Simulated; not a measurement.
# Al vacancy in AlP: how the atoms around it move

An Al vacancy in AlP, a crystal with space group F4̄3m: charge state −1, in a supercell of 35 atoms whose total spin moment was set to 2 μB. The atoms were relaxed with r²SCAN.

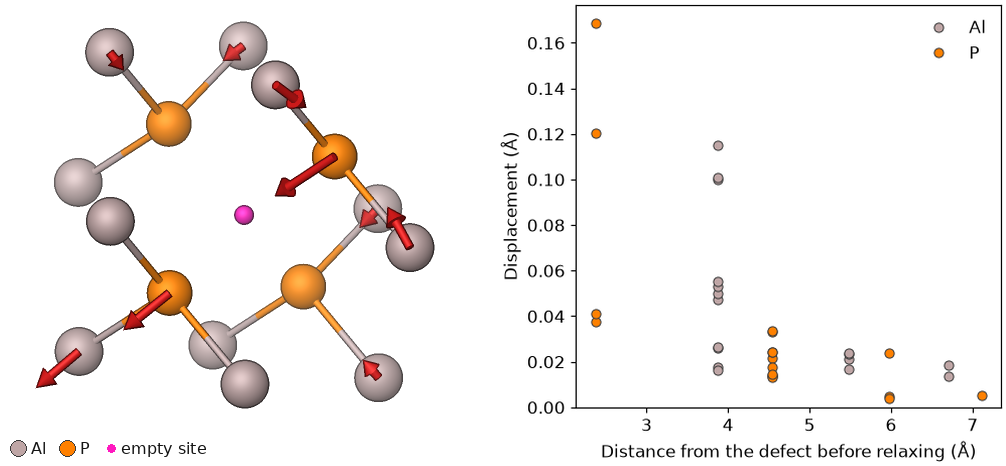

Left: the surroundings of the defect before relaxing, with arrows 9 times as long as the displacements. Right: how far each atom moves.

The nearest neighbours of the empty site are four P. Some of them move toward it and others away: P from 2.37 Å to 2.20–2.47 Å. The largest displacement is 0.17 Å; beyond 3.9 Å, half the shortest distance between a defect and its periodic image, no atom moves by more than 0.04 Å.

Run time: 80 s on 4 threads of Intel Xeon at 2.60GHz (Ice Lake), shared host (relaxation of atoms, r2SCAN, spin-polarised, Al17P18, 35 atoms, charge -1, k-mesh 1×1×1, cutoff 500 eV).
